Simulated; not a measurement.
Run report: Ga2As2Br, geometry relaxation (part 1 of 3)

System: Ga2As2Br (slab, 5 atoms in the cell).
Method: DFT PBE, scalar-relativistic, plane waves, PAW, PAW set soft_1, spin-polarised.

The structure derives from an entry of the Crystallography Open Database. The input holds or restrains some coordinates. Forces given for the steps count only the free coordinates. Figures and captions count atoms from 1; the log counts them from 0 in places.

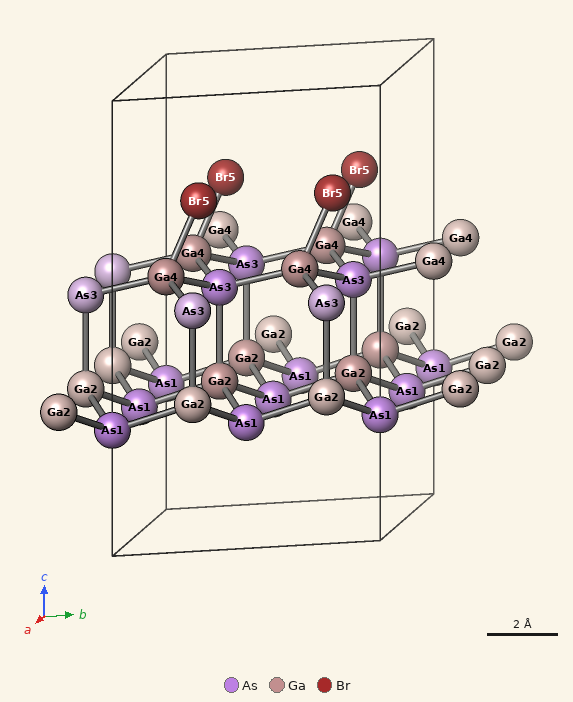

*The input geometry (ball-and-stick view of the 2 × 2 repeat of the cell, with the vacuum cut short, seen slightly off an axis; neighbours outside the cell are drawn fainter; atoms are numbered from 1 in the order of the input). An atom can appear more than once, as a periodic image.*

### The input
```yaml
crystal:
  lattice:
    - [4.0629609254, 0.0, 0.0]
    - [-2.0314804627, 3.5186273759, 0.0]
    - [0.0, 0.0, 19.6715434482]
  atoms:
    - { symbol: As, position: [0.0, 0.0, 0.203339408] }
    - { symbol: Ga, position: [0.3333333333, 0.6666666667, 0.2454992126] }
    - { symbol: As, position: [0.3333333333, 0.6666666667, 0.3841855411] }
    - { symbol: Ga, position: [0.6666666667, 0.3333333333, 0.4153992019] }
    - { symbol: Br, position: [1.5555555556, 0.5555555556, 0.5212743937], spin: 1.0 }
basis:
  ecutwfc: 420
kpoints:
  mp_grid: { grid: [9, 9, 1] }
hamiltonian:
  xc: pbe
  pseudopotentials: { kind: paw, paw: { folder: soft_1 } }
scf:
  occupations: { method: gaussian, width: 0.05 }
output:
  forces: true
  eigenvalues: true
  populations: true
magnetization:
  spin_polarized: true
relax:
  adjacent_minimum: "off"
  f_tol: 0.025
  max_steps: 16
  constraints: [{ sites: [0, 1, 2, 3] }, { sites: [4], fix: xy }]
efield:
  axis: 3
  dipole_correction: true
  ramp_width: 0.04
```

Run on 2 threads of Intel Xeon @ 2.50GHz (Skylake/Cascade Lake), 189 GiB of memory available, shared host.

Launch command:
```bash
dft run input.yaml --threads 2 --pin off --max-ram 6144MiB --backend cpu --events-out ev --progress --plain --runs-dir out
```

### Log
```
Engine: dft, x86_64-unknown-linux-gnu
Pseudopotentials: kind: paw
Pseudopotential: As, paw, valence charge 15, recommended cutoff 420 eV (normal), [file]
Pseudopotential: Ga, paw, valence charge 13, recommended cutoff 420 eV (normal), [file]
Pseudopotential: Br, paw, valence charge 7, recommended cutoff 420 eV (normal), [file]
Functional definition: PBE
  parameter kappa = 0.804
  parameter beta = 0.06672455060314922
  exchange = pbe_x(kappa = kappa, mu = beta*pi^2/3)
  correlation = pbe_c(beta = beta)
Crystal: 5 atoms, lattice volume = 281.225 Å³
Basis set: ecut = 420 eV, 5501 PW (Γ), exchange–correlation on 60×60×270 points (8 copies of the dense FFT grid, shifted against one another)
Bands: 39, of which v1, the nominal top of the filled ones, is band 32 counted from 1 (31 counted from 0)
Symmetry: 1 space group operations
k-points: 41 of 81 (time reversal used)
Non-local potential: As, projectors of the file, l = 0: 2, l = 1: 2, l = 2: 3, l = 3: 1
Non-local potential: Ga, projectors of the file, l = 0: 2, l = 1: 2, l = 2: 3, l = 3: 1
Non-local potential: Br, projectors of the file, l = 0: 2, l = 1: 2, l = 2: 2
PAW form: soft (Blöchl's): semilocal exchange-correlation on the pseudo side does not see the compensation charge
PAW one-centre angular grid: As, 590 points (default); XC on 64 Gauss nodes
PAW one-centre angular grid: Ga, 590 points (default); XC on 64 Gauss nodes
PAW one-centre angular grid: Br, 110 points (default); XC on 64 Gauss nodes
Initial density: superposition of atomic densities (neutral atoms: chi_scale 0, normalization atom)
Starting moments: Σ|m| = 1 μB on 1 of 5 sites
Initial wavefunctions: pseudopotential atomic-orbital guess
Functional: x = pbe(κ = 0.804, μ = 0.2195149727645171), c = pbe(β = 0.06672455060314922)
iter 1 solved again at ethr=2.44e-3 eV; its pass at ethr=3.10e-3 eV (dr2=1.53e0 eV) is discarded
SCF iter   1: F=—  HF=-20062.361764 eV  |F-HF|=—  |Δ(HF+E_count)|=         —  Δρ=1.37e-2 (↑1.20e-2 ↓1.37e-2)  dr2=1.53e0  dr2_m=1.40e-1  M=0.226 μB ∫|m|=0.288 μB  β_m=0.30  ethr=2.44e-3  p=-0.000 e·Å  D=-6.73e-6 V/Å  ΔV_dip=0.00 eV  dr2_dipole=8.13e-2  V_vac-E_F(+/−)=6.28/6.28 eV  ⟨swp⟩=1.0  Hψ=18368  notcnv=0
efield: sawtooth ramp at fractional position 0.8423 (placed from the atoms, in the widest stretch of the axis that holds none; the zero of the levels goes with the place), width 0.0400; the density the first Hamiltonian is built on has a dipole p = -0.000 e·Å; the dipole correction subtracts the counter field D = -6.73e-6 V/Å, which shifts the + side's vacuum level by +0.00 eV against the − side's; the planar-averaged density in the ramp window peaks in size at 7.0e-6 e/Å³
preconditioner: auto → LDOS  [metal: Δε(μ)=0.011 eV  Ē_g=13.443 eV  σ=0.050 eV  W_gap=0.12  n_scr=54 (ndim 8)  ℏωp=14.5 eV  f_vac=0.521  D(μ)=3.83/eV (n_scr^D=8)]
spin=Collinear: LDOS preconditioning applied to the charge; magnetization (m = ρ↑ − ρ↓) channel mixes plain (no charge-response kernel on spin).
SCF iter   2: F=—  HF=-20062.253586 eV  |F-HF|=—  |Δ(HF+E_count)|=   1.08e-1  Δρ=9.75e-3 (↑8.68e-3 ↓9.75e-3)  dr2=7.27e-1  dr2_m=7.54e-2  M=0.209 μB ∫|m|=0.258 μB  β_m=0.30  ethr=2.43e-3  p=-0.003 e·Å  D=-2.05e-3 V/Å  ΔV_dip=0.04 eV  dr2_dipole=4.60e-2  V_vac-E_F(+/−)=6.15/6.11 eV  ⟨swp⟩=2.1  Hψ=3802  notcnv=0  κ⁻¹=1.0e0(r=1)
SCF iter   3: F=—  HF=-20062.212389 eV  |F-HF|=—  |Δ(HF+E_count)|=   4.12e-2  Δρ=4.74e-3 (↑4.74e-3 ↓4.44e-3)  dr2=6.87e-2  dr2_m=4.00e-2  M=0.226 μB ∫|m|=0.262 μB  β_m=0.30  ethr=1.15e-3  p=-0.012 e·Å  D=-7.56e-3 V/Å  ΔV_dip=0.15 eV  dr2_dipole=3.21e-3  V_vac-E_F(+/−)=5.87/5.73 eV  ⟨swp⟩=3.3  Hψ=5123  notcnv=0  defer=76  κ⁻¹=1.1e-2(r=2)
SCF iter   4: F=—  HF=-20062.229390 eV  |F-HF|=—  |Δ(HF+E_count)|=   1.70e-2  Δρ=3.12e-3 (↑3.12e-3 ↓3.01e-3)  dr2=3.04e-2  dr2_m=2.19e-2  M=0.215 μB ∫|m|=0.245 μB  β_m=0.30  ethr=1.09e-4  p=-0.017 e·Å  D=-1.09e-2 V/Å  ΔV_dip=0.22 eV  dr2_dipole=4.44e-3  V_vac-E_F(+/−)=5.83/5.62 eV  ⟨swp⟩=2.0  Hψ=5655  notcnv=0  defer=207  κ⁻¹=4.2e-3(r=3)
SCF iter   5: F=—  HF=-20062.239298 eV  |F-HF|=—  |Δ(HF+E_count)|=   9.91e-3  Δρ=2.38e-3 (↑2.38e-3 ↓2.21e-3)  dr2=1.60e-2  dr2_m=1.20e-2  M=0.214 μB ∫|m|=0.238 μB  β_m=0.30  ethr=4.83e-5  p=-0.021 e·Å  D=-1.34e-2 V/Å  ΔV_dip=0.26 eV  dr2_dipole=2.65e-3  V_vac-E_F(+/−)=5.79/5.53 eV  ⟨swp⟩=1.0  Hψ=2991  notcnv=0  defer=207  κ⁻¹=7.1e-4(r=4)
SCF iter   6: F=—  HF=-20062.244822 eV  |F-HF|=—  |Δ(HF+E_count)|=   5.52e-3  Δρ=1.65e-3 (↑1.65e-3 ↓1.63e-3)  dr2=5.87e-3  dr2_m=6.63e-3  M=0.217 μB ∫|m|=0.237 μB  β_m=0.30  ethr=2.54e-5  p=-0.028 e·Å  D=-1.83e-2 V/Å  ΔV_dip=0.36 eV  dr2_dipole=1.87e-3  V_vac-E_F(+/−)=5.77/5.41 eV  ⟨swp⟩=2.1  Hψ=5156  notcnv=0  defer=207  κ⁻¹=8.2e-5(r=5)
SCF iter   7: F=—  HF=-20062.247985 eV  |F-HF|=—  |Δ(HF+E_count)|=   3.16e-3  Δρ=1.24e-3 (↑1.24e-3 ↓1.22e-3)  dr2=4.18e-3  dr2_m=3.69e-3  M=0.219 μB ∫|m|=0.235 μB  β_m=1.04  ethr=9.32e-6  p=-0.029 e·Å  D=-1.90e-2 V/Å  ΔV_dip=0.37 eV  dr2_dipole=1.33e-3  V_vac-E_F(+/−)=5.76/5.39 eV  ⟨swp⟩=1.0  Hψ=3080  notcnv=0  defer=207
Mixer restart at iter 7: flushing history
spin-set hold released at iteration 7 (site moments contracting): the magnetisation degrees of freedom join the quasi-Newton model from the next iteration; the mixer history was flushed
SCF iter   8: F=—  HF=-20062.252172 eV  |F-HF|=—  |Δ(HF+E_count)|=   4.19e-3  Δρ=3.23e-4 (↑3.23e-4 ↓2.73e-4)  dr2=2.25e-3  dr2_m=1.04e-4  M=0.226 μB ∫|m|=0.235 μB  β_m=0.33  ethr=6.64e-6  p=-0.029 e·Å  D=-1.90e-2 V/Å  ΔV_dip=0.37 eV  dr2_dipole=5.43e-4  V_vac-E_F(+/−)=5.76/5.38 eV  ⟨swp⟩=2.0  Hψ=3552  notcnv=0  defer=207
density mixer auto → msr1: a metal under ldos (density of states about μ 0.58 of a free-electron gas's, 54 screened modes)
SCF iter   9: F=—  HF=-20062.252163 eV  |F-HF|=—  |Δ(HF+E_count)|=   8.97e-6  Δρ=2.81e-4 (↑2.81e-4 ↓2.29e-4)  dr2=1.19e-3  dr2_m=1.04e-4  M=0.237 μB ∫|m|=0.244 μB  β_m=0.67  ethr=3.58e-6  p=-0.030 e·Å  D=-1.91e-2 V/Å  ΔV_dip=0.38 eV  dr2_dipole=2.29e-4  V_vac-E_F(+/−)=5.76/5.38 eV  ⟨swp⟩=1.0  Hψ=3016  notcnv=0  defer=207
SCF iter  10: F=—  HF=-20062.252341 eV  |F-HF|=—  |Δ(HF+E_count)|=   1.78e-4  Δρ=1.53e-4 (↑1.53e-4 ↓1.33e-4)  dr2=1.27e-4  dr2_m=4.61e-5  M=0.274 μB ∫|m|=0.282 μB  β_m=0.83  ethr=1.89e-6  p=-0.030 e·Å  D=-1.94e-2 V/Å  ΔV_dip=0.38 eV  dr2_dipole=1.90e-6  V_vac-E_F(+/−)=5.76/5.38 eV  ⟨swp⟩=1.8  Hψ=3495  notcnv=0  defer=207
SCF iter  11: F=—  HF=-20062.252607 eV  |F-HF|=—  |Δ(HF+E_count)|=   2.65e-4  Δρ=1.58e-4 (↑1.58e-4 ↓1.54e-4)  dr2=1.31e-4  dr2_m=5.99e-5  M=0.313 μB ∫|m|=0.322 μB  β_m=0.92  ethr=2.02e-7  p=-0.030 e·Å  D=-1.95e-2 V/Å  ΔV_dip=0.38 eV  dr2_dipole=6.09e-5  V_vac-E_F(+/−)=5.77/5.38 eV  ⟨swp⟩=2.0  Hψ=4041  notcnv=0  defer=207
SCF iter  12: F=—  HF=-20062.252787 eV  |F-HF|=—  |Δ(HF+E_count)|=   1.81e-4  Δρ=1.68e-4 (↑1.62e-4 ↓1.68e-4)  dr2=2.25e-4  dr2_m=6.51e-5  M=0.335 μB ∫|m|=0.345 μB  β_m=0.49  ethr=2.02e-7  p=-0.030 e·Å  D=-1.95e-2 V/Å  ΔV_dip=0.38 eV  dr2_dipole=1.21e-4  V_vac-E_F(+/−)=5.77/5.38 eV  ⟨swp⟩=2.0  Hψ=4265  notcnv=0  defer=207
SCF iter  13: F=-20062.252670 eV  HF=-20062.253189 eV  |F-HF|=5.18e-4  |Δ(HF+E_count)|=   4.02e-4  Δρ=1.84e-4 (↑1.78e-4 ↓1.84e-4)  dr2=4.31e-4  dr2_m=6.80e-5  M=0.381 μB ∫|m|=0.393 μB  β_m=0.37  ethr=2.02e-7  p=-0.031 e·Å  D=-1.99e-2 V/Å  ΔV_dip=0.39 eV  dr2_dipole=1.93e-4  V_vac-E_F(+/−)=5.77/5.38 eV  ⟨swp⟩=2.0  Hψ=5186  notcnv=0  defer=207
SCF iter  14: F=-20062.253172 eV  HF=-20062.253629 eV  |F-HF|=4.57e-4  |Δ(HF+E_count)|=   4.40e-4  Δρ=1.63e-4 (↑1.49e-4 ↓1.63e-4)  dr2=3.89e-4  dr2_m=5.51e-5  M=0.440 μB ∫|m|=0.454 μB  β_m=0.43  ethr=2.02e-7  p=-0.032 e·Å  D=-2.05e-2 V/Å  ΔV_dip=0.40 eV  dr2_dipole=1.96e-4  V_vac-E_F(+/−)=5.78/5.38 eV  ⟨swp⟩=2.6  Hψ=5247  notcnv=0  defer=207
SCF iter  15: F=-20062.253929 eV  HF=-20062.254186 eV  |F-HF|=2.57e-4  |Δ(HF+E_count)|=   5.57e-4  Δρ=1.03e-4 (↑8.79e-5 ↓1.03e-4)  dr2=2.16e-4  dr2_m=1.57e-5  M=0.528 μB ∫|m|=0.546 μB  β_m=0.78  ethr=2.02e-7  p=-0.034 e·Å  D=-2.18e-2 V/Å  ΔV_dip=0.43 eV  dr2_dipole=1.10e-4  V_vac-E_F(+/−)=5.79/5.36 eV  ⟨swp⟩=3.0  Hψ=6155  notcnv=0  defer=206
SCF iter  16: F=-20062.254064 eV  HF=-20062.254095 eV  |F-HF|=3.05e-5  |Δ(HF+E_count)|=   9.11e-5  Δρ=9.51e-5 (↑9.51e-5 ↓8.64e-5)  dr2=7.05e-5  dr2_m=1.63e-5  M=0.503 μB ∫|m|=0.520 μB  β_m=0.26  ethr=2.02e-7  p=-0.035 e·Å  D=-2.24e-2 V/Å  ΔV_dip=0.44 eV  dr2_dipole=8.27e-8  V_vac-E_F(+/−)=5.80/5.36 eV  ⟨swp⟩=2.0  Hψ=4577  notcnv=0  defer=203
SCF iter  17: F=-20062.254232 eV  HF=-20062.254288 eV  |F-HF|=5.63e-5  |Δ(HF+E_count)|=   1.94e-4  Δρ=3.73e-5 (↑3.23e-5 ↓3.73e-5)  dr2=4.47e-5  dr2_m=1.24e-6  M=0.560 μB ∫|m|=0.580 μB  β_m=0.60  ethr=1.12e-7  p=-0.036 e·Å  D=-2.35e-2 V/Å  ΔV_dip=0.46 eV  dr2_dipole=1.88e-5  V_vac-E_F(+/−)=5.81/5.35 eV  ⟨swp⟩=3.0  Hψ=6033  notcnv=0  defer=203
SCF iter  18: F=-20062.254260 eV  HF=-20062.254275 eV  |F-HF|=1.47e-5  |Δ(HF+E_count)|=   1.37e-5  Δρ=3.28e-5 (↑3.28e-5 ↓3.04e-5)  dr2=1.50e-5  dr2_m=1.64e-6  M=0.582 μB ∫|m|=0.604 μB  β_m=0.65  ethr=2.48e-8  p=-0.037 e·Å  D=-2.41e-2 V/Å  ΔV_dip=0.47 eV  dr2_dipole=5.56e-6  V_vac-E_F(+/−)=5.81/5.34 eV  ⟨swp⟩=10.4  Hψ=17464  notcnv=0
SCF iter  19: F=-20062.254253 eV  HF=-20062.254249 eV  |F-HF|=3.86e-6  |Δ(HF+E_count)|=   2.58e-5  Δρ=4.36e-5 (↑4.36e-5 ↓4.06e-5)  dr2=3.81e-6  dr2_m=4.24e-6  M=0.541 μB ∫|m|=0.560 μB  β_m=0.75  ethr=2.38e-8  p=-0.036 e·Å  D=-2.35e-2 V/Å  ΔV_dip=0.46 eV  dr2_dipole=8.44e-7  V_vac-E_F(+/−)=5.81/5.35 eV  ⟨swp⟩=8.8  Hψ=15308  notcnv=0
SCF iter  20: F=-20062.254288 eV  HF=-20062.254289 eV  |F-HF|=2.13e-7  |Δ(HF+E_count)|=   3.99e-5  Δρ=7.25e-6 (↑7.25e-6 ↓5.56e-6)  dr2=3.86e-7  dr2_m=4.90e-8  M=0.569 μB ∫|m|=0.590 μB  β_m=0.66  ethr=6.05e-9  p=-0.037 e·Å  D=-2.40e-2 V/Å  ΔV_dip=0.47 eV  dr2_dipole=1.01e-8  V_vac-E_F(+/−)=5.81/5.34 eV  ⟨swp⟩=8.5  Hψ=14942  notcnv=0
SCF iter  21: F=-20062.254289 eV  HF=-20062.254289 eV  |F-HF|=2.39e-8  |Δ(HF+E_count)|=   2.02e-7  Δρ=3.11e-6 (↑3.11e-6 ↓2.27e-6)  dr2=3.64e-8  dr2_m=1.37e-8  M=0.568 μB ∫|m|=0.589 μB  β_m=0.71  ethr=6.12e-10  p=-0.037 e·Å  D=-2.39e-2 V/Å  ΔV_dip=0.47 eV  dr2_dipole=3.10e-10  V_vac-E_F(+/−)=5.81/5.34 eV  ⟨swp⟩=4.7  Hψ=10246  notcnv=0
SCF iter  22: F=-20062.254289 eV  HF=-20062.254289 eV  |F-HF|=3.05e-9  |Δ(HF+E_count)|=   1.06e-7  Δρ=1.02e-6 (↑1.02e-6 ↓8.75e-7)  dr2=8.16e-9  dr2_m=1.10e-9  M=0.567 μB ∫|m|=0.588 μB  ethr=5.78e-11  p=-0.037 e·Å  D=-2.39e-2 V/Å  ΔV_dip=0.47 eV  dr2_dipole=2.32e-12  V_vac-E_F(+/−)=5.81/5.34 eV  ⟨swp⟩=5.0  Hψ=9236  notcnv=0
at 2 of the mixer's solves, the last at iteration 13, it left a direction of its history that read negative out of its fit and stepped the other way along it
SCF 1 converged in 22 iterations: F = -20062.254289 eV  dr2 = 8.16e-9
  greatest PAW one-centre occupation: 0.999 electrons in one spin orbital (limit 2), on the As atom at site 2 (counted from 0), in its partial waves of l = 2
relax step   1: F+E_penalty+E_count = -20062.25428899 eV  Δ(F+E_penalty+E_count) = +0.000e0 eV  max|allowed force component| = 7.025e-1 eV/Å  Δτ_max = 0.0000 Å  (22 SCF iters, dr2 threshold 1.56e-5 eV, accepted)
Initial density: handed on by an earlier stage of this run
Starting moments: Σ|m| = 1 μB on 1 of 5 sites; this step starts from the density that it was given
Initial wavefunctions: those handed on with the density
iter 1 solved again at ethr=2.46e-4 eV; its pass at ethr=3.10e-3 eV (dr2=1.55e-1 eV) is discarded
```

The PBE relaxation behind this (5 atoms in its input) took 6.3 min on 2 threads of Intel Xeon at 2.5 GHz (Skylake/Cascade Lake). The machine was shared with other jobs. The program was a development build.
